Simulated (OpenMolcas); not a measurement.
**Multiconfigurational calculation for Ni⁴⁺**

- system: Ni⁴⁺, among 6 point charges of −2 e at 2.06 Å, trigonal prism (D3h), axial distortion 0.94, whose field is part of the energies.
- method: state-averaged SS-CASPT2, IPEA shift 0.25, imaginary shift 0.1 hartree, closed shells 3s 3p correlated, active space 6 electrons in the shell 3d, basis ANO-RCC-VDZP, DKH2 scalar Hamiltonian, spin-orbit coupling by RASSI with atomic mean-field integrals (OpenMolcas)

Log (extracts):
```
--- CASPT2 ---
Orbital specifications:
      -----------------------

      Symmetry species                           1
                                                 a
      Frozen orbitals                            5
      Inactive orbitals                          4
      Active orbitals                            5
      Secondary orbitals                        20
      Deleted orbitals                           0
      Number of basis functions                 34
Type of calculation                        SS-CASPT2
      Fock operator                              state-specific
      IPEA shift                                 0.25
      Real shift                                 0.00
      Imaginary shift                            0.10
      The input orbitals will be transformed to quasi-canonical
Reference energy:       -1527.3471796030
      E2 (Non-variational):      -0.2955727313
      Shift correction:          -0.0000522254
      E2 (Variational):          -0.2956249567
      Total energy:           -1527.6428045597
      Residual norm:              0.0000006709
      Reference weight:           0.96488
      Contributions to the CASPT2 correlation energy
      Active & Virtual Only:         -0.0849784010
      One Inactive Excited:          -0.1472495907
      Two Inactive Excited:          -0.0633447396
Reference energy:       -1527.3471796024
      E2 (Non-variational):      -0.2955709784
      Shift correction:          -0.0000522152
      E2 (Variational):          -0.2956231936
      Total energy:           -1527.6428027960
      Residual norm:              0.0000006709
      Reference weight:           0.96488
      Contributions to the CASPT2 correlation energy
      Active & Virtual Only:         -0.0849770491
      One Inactive Excited:          -0.1472491898
      Two Inactive Excited:          -0.0633447395
::    CASPT2 Root  1     Total energy:  -1527.64280456
::    CASPT2 Root  2     Total energy:  -1527.64280280
::    CASPT2 Root  3     Total energy:  -1527.62081604
::    CASPT2 Root  4     Total energy:  -1527.61893018
::    CASPT2 Root  5     Total energy:  -1527.61893017
--- CASPT2 ---
Orbital specifications:
      -----------------------

      Symmetry species                           1
                                                 a
      Frozen orbitals                            5
      Inactive orbitals                          4
      Active orbitals                            5
      Secondary orbitals                        20
      Deleted orbitals                           0
      Number of basis functions                 34
Type of calculation                        SS-CASPT2
      Fock operator                              state-specific
      IPEA shift                                 0.25
      Real shift                                 0.00
      Imaginary shift                            0.10
      The input orbitals will be transformed to quasi-canonical
Reference energy:       -1527.2083241009
      E2 (Non-variational):      -0.2992698268
      Shift correction:          -0.0000520205
      E2 (Variational):          -0.2993218473
      Total energy:           -1527.5076459482
      Residual norm:              0.0000002084
      Reference weight:           0.96451
      Contributions to the CASPT2 correlation energy
      Active & Virtual Only:         -0.0839771246
      One Inactive Excited:          -0.1577484565
      Two Inactive Excited:          -0.0575442457
Reference energy:       -1527.2083213637
      E2 (Non-variational):      -0.2992702106
      Shift correction:          -0.0000520244
      E2 (Variational):          -0.2993222350
      Total energy:           -1527.5076435987
      Residual norm:              0.0000002084
      Reference weight:           0.96451
      Contributions to the CASPT2 correlation energy
      Active & Virtual Only:         -0.0839781310
      One Inactive Excited:          -0.1577476324
      Two Inactive Excited:          -0.0575444471
::    CASPT2 Root  1     Total energy:  -1527.50764595
::    CASPT2 Root  2     Total energy:  -1527.50764360
::    CASPT2 Root  3     Total energy:  -1527.50623987
::    CASPT2 Root  4     Total energy:  -1527.50628271
::    CASPT2 Root  5     Total energy:  -1527.50872271
::    CASPT2 Root  6     Total energy:  -1527.50872269
::    CASPT2 Root  7     Total energy:  -1527.50705591
::    CASPT2 Root  8     Total energy:  -1527.50530669
::    CASPT2 Root  9     Total energy:  -1527.50528909
::    CASPT2 Root 10     Total energy:  -1527.49273896
::    CASPT2 Root 11     Total energy:  -1527.49273891
::    CASPT2 Root 12     Total energy:  -1527.50513485
::    CASPT2 Root 13     Total energy:  -1527.50513459
::    CASPT2 Root 14     Total energy:  -1527.50615162
::    CASPT2 Root 15     Total energy:  -1527.49652716
::    CASPT2 Root 16     Total energy:  -1527.49635379
::    CASPT2 Root 17     Total energy:  -1527.49512946
::    CASPT2 Root 18     Total energy:  -1527.49512328
::    CASPT2 Root 19     Total energy:  -1527.48591754
::    CASPT2 Root 20     Total energy:  -1527.48928774
::    CASPT2 Root 21     Total energy:  -1527.48928775
::    CASPT2 Root 22     Total energy:  -1527.47565591
::    CASPT2 Root 23     Total energy:  -1527.47403230
::    CASPT2 Root 24     Total energy:  -1527.47403237
::    CASPT2 Root 25     Total energy:  -1527.47251829
::    CASPT2 Root 26     Total energy:  -1527.47247257
::    CASPT2 Root 27     Total energy:  -1527.47026940
::    CASPT2 Root 28     Total energy:  -1527.47024639
::    CASPT2 Root 29     Total energy:  -1527.46553727
::    CASPT2 Root 30     Total energy:  -1527.46553302
--- CASPT2 ---
Orbital specifications:
      -----------------------

      Symmetry species                           1
                                                 a
      Frozen orbitals                            5
      Inactive orbitals                          4
      Active orbitals                            5
      Secondary orbitals                        20
      Deleted orbitals                           0
      Number of basis functions                 34
Type of calculation                        SS-CASPT2
      Fock operator                              state-specific
      IPEA shift                                 0.25
      Real shift                                 0.00
      Imaginary shift                            0.10
      The input orbitals will be transformed to quasi-canonical
Reference energy:       -1527.1487156276
      E2 (Non-variational):      -0.2992065210
      Shift correction:          -0.0000529422
      E2 (Variational):          -0.2992594632
      Total energy:           -1527.4479750908
      Residual norm:              0.0000001247
      Reference weight:           0.96452
      Contributions to the CASPT2 correlation energy
      Active & Virtual Only:         -0.0832462317
      One Inactive Excited:          -0.1619662057
      Two Inactive Excited:          -0.0539940837
Reference energy:       -1527.1471943949
      E2 (Non-variational):      -0.2997045335
      Shift correction:          -0.0000527643
      E2 (Variational):          -0.2997572977
      Total energy:           -1527.4469516926
      Residual norm:              0.0000001503
      Reference weight:           0.96443
      Contributions to the CASPT2 correlation energy
      Active & Virtual Only:         -0.0831181850
      One Inactive Excited:          -0.1626082951
      Two Inactive Excited:          -0.0539780533
::    CASPT2 Root  1     Total energy:  -1527.44797509
::    CASPT2 Root  2     Total energy:  -1527.44695169
::    CASPT2 Root  3     Total energy:  -1527.44695152
::    CASPT2 Root  4     Total energy:  -1527.44306652
::    CASPT2 Root  5     Total energy:  -1527.44303451
::    CASPT2 Root  6     Total energy:  -1527.44387468
::    CASPT2 Root  7     Total energy:  -1527.44387304
::    CASPT2 Root  8     Total energy:  -1527.44138482
::    CASPT2 Root  9     Total energy:  -1527.44135923
::    CASPT2 Root 10     Total energy:  -1527.42700321
::    CASPT2 Root 11     Total energy:  -1527.42714601
::    CASPT2 Root 12     Total energy:  -1527.43474475
::    CASPT2 Root 13     Total energy:  -1527.43473783
::    CASPT2 Root 14     Total energy:  -1527.42672541
::    CASPT2 Root 15     Total energy:  -1527.42672536
::    CASPT2 Root 16     Total energy:  -1527.43249846
::    CASPT2 Root 17     Total energy:  -1527.43253428
::    CASPT2 Root 18     Total energy:  -1527.41908068
::    CASPT2 Root 19     Total energy:  -1527.41907652
::    CASPT2 Root 20     Total energy:  -1527.42958004
::    CASPT2 Root 21     Total energy:  -1527.42957951
::    CASPT2 Root 22     Total energy:  -1527.43190302
::    CASPT2 Root 23     Total energy:  -1527.41823231
::    CASPT2 Root 24     Total energy:  -1527.40172130
::    CASPT2 Root 25     Total energy:  -1527.40171919
::    CASPT2 Root 26     Total energy:  -1527.40171922
::    CASPT2 Root 27     Total energy:  -1527.39945212
::    CASPT2 Root 28     Total energy:  -1527.39927398
::    CASPT2 Root 29     Total energy:  -1527.36941357
::    CASPT2 Root 30     Total energy:  -1527.36456134
```

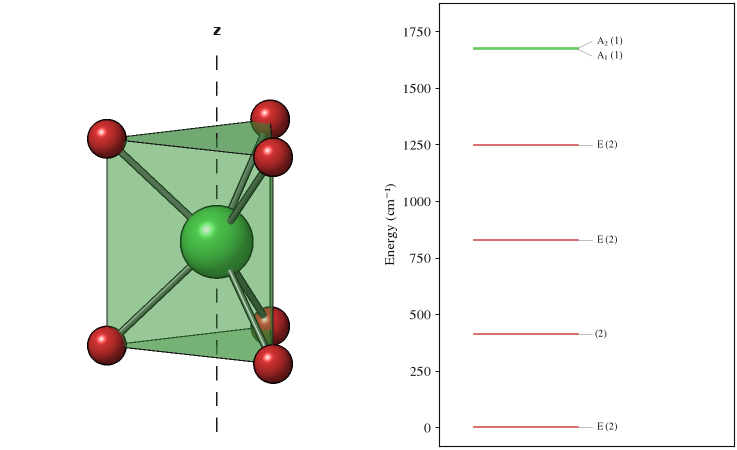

Fig. 1: Ni⁴⁺ (3d⁶) among 6 point charges of −2 e at 2.06 Å, arranged as: trigonal prism (D3h), axial distortion 0.94, with its levels. Labels give the representation in O, Td, D4 or D3 as the site allows (double group for half-integer spin) where it could be assigned and, in brackets, the degeneracy; spin-free states, where drawn, share the zero of the spin-orbit levels. The ground level is E, doubly degenerate, 100 % from states of spin multiplicity 5. Its principal g values are 0.00, 0.00 and 12.00, easy-axis. The next level lies at 411 cm⁻¹.

Input file:
```
&GATEWAY
Coord
1

Ni 0.0 0.0 0.0
Basis=ANO-RCC-VDZP
Group=NoSym
NoMove
AngMom=0.0 0.0 0.0
AMFI
XField
6 Angstrom 0
1.485681 0.000000 1.427008 -2.000000
-0.742840 1.286637 1.427008 -2.000000
-0.742840 -1.286637 1.427008 -2.000000
1.485681 0.000000 -1.427008 -2.000000
-0.742840 1.286637 -1.427008 -2.000000
-0.742840 -1.286637 -1.427008 -2.000000
&SEWARD
&RASSCF
FileOrb=start.orb
Symmetry=1
Spin=5
nActEl=6 0 0
Inactive=9
Ras2=5
CIRoot=5 5 1
SDav=5
CIMx=300
Iter=120 100
PrWF=0.3
OrbListing=Nothing
MaxOrb=0
>>> COPY $Project.JobIph JOB001
&RASSCF
FileOrb=start.orb
Symmetry=1
Spin=3
nActEl=6 0 0
Inactive=9
Ras2=5
CIRoot=45 45 1
SDav=45
CIMx=300
Iter=120 100
PrWF=0.3
OrbListing=Nothing
MaxOrb=0
>>> COPY $Project.JobIph JOB002
&RASSCF
FileOrb=start.orb
Symmetry=1
Spin=1
nActEl=6 0 0
Inactive=9
Ras2=5
CIRoot=50 50 1
SDav=50
CIMx=300
Iter=120 100
PrWF=0.3
OrbListing=Nothing
MaxOrb=0
>>> COPY $Project.JobIph JOB003
&RASSI
NrOfJobIphs=3 5 45 50
1 2 3 4 5
1 2 3 4 5 6 7 8 9 10 11 12 13 14 15 16 17 18 19 20 21 22 23 24 25 26 27
28 29 30 31 32 33 34 35 36 37 38 39 40 41 42 43 44 45
1 2 3 4 5 6 7 8 9 10 11 12 13 14 15 16 17 18 19 20 21 22 23 24 25 26 27
28 29 30 31 32 33 34 35 36 37 38 39 40 41 42 43 44 45 46 47 48 49 50
IphNames
JOB001
JOB002
JOB003
EJob
SpinOrbit
DIPRint=1.0
SOCoupling=1000.0
Subsets=2
Property=9
'ANGMOM' 1 'ANGMOM' 2 'ANGMOM' 3 'MLTPL  1' 1 'MLTPL  1' 2 'MLTPL  1' 3
'AMFI' 1 'AMFI' 2 'AMFI' 3
SOProperty=3
'ANGMOM' 1 'ANGMOM' 2 'ANGMOM' 3
>>> COPY JOB001 $Project.JobIph
&CASPT2
Multistate=5 1 2 3 4 5
NoMult
Frozen=5
IPEA=0.25
Imaginary=0.1
MaxIter=60
WThr=0.0 0.3 0.05
PrWF=0.5
NoMix
>>> COPY JOB002 $Project.JobIph
&CASPT2
Multistate=45 1 2 3 4 5 6 7 8 9 10 11 12 13 14 15 16 17 18 19 20 21 22
23 24 25 26 27 28 29 30 31 32 33 34 35 36 37 38 39 40 41 42 43 44 45
NoMult
Frozen=5
IPEA=0.25
Imaginary=0.1
MaxIter=60
WThr=0.0 0.3 0.05
PrWF=0.5
NoMix
>>> COPY JOB003 $Project.JobIph
&CASPT2
Multistate=50 1 2 3 4 5 6 7 8 9 10 11 12 13 14 15 16 17 18 19 20 21 22
23 24 25 26 27 28 29 30 31 32 33 34 35 36 37 38 39 40 41 42 43 44 45 46
47 48 49 50
NoMult
Frozen=5
IPEA=0.25
Imaginary=0.1
MaxIter=60
WThr=0.0 0.3 0.05
PrWF=0.5
NoMix
```

The file start.orb holds starting orbitals from an earlier step. A driver script formed the levels outside the program, from RASSI's spin-orbit matrix and the CASPT2 energies (for multi-state variants, the effective Hamiltonian), averaged over the components of each term or state. The log and the time are those of the CASPT2 step.

Launched with:
```bash
OMP_NUM_THREADS=1 MOLCAS_MEM=1689 MOLCAS_PROJECT=a pymolcas a.inp > a.log  # once for each step of the input, in one work folder
```

Summary:

| quantity | value |
| --- | --- |
| outcome | converged |
| energy of the lowest spin-free term | −1527.64280 hartree |
| energy of the lowest spin-orbit level | −1527.64714 hartree |
| CASPT2 correlation energy | −0.2956 hartree |
| largest spread among components of a term | 39.1 cm⁻¹ |
| lowest reference weight | 0.956 |
| hardware | 1 CPU thread, shared host |
| wall time | 6.4 s |

Notes:

To bear in mind: point charges lack covalency, field too small at true ligand charges; small active space favours high spin, ground spin may be wrong.
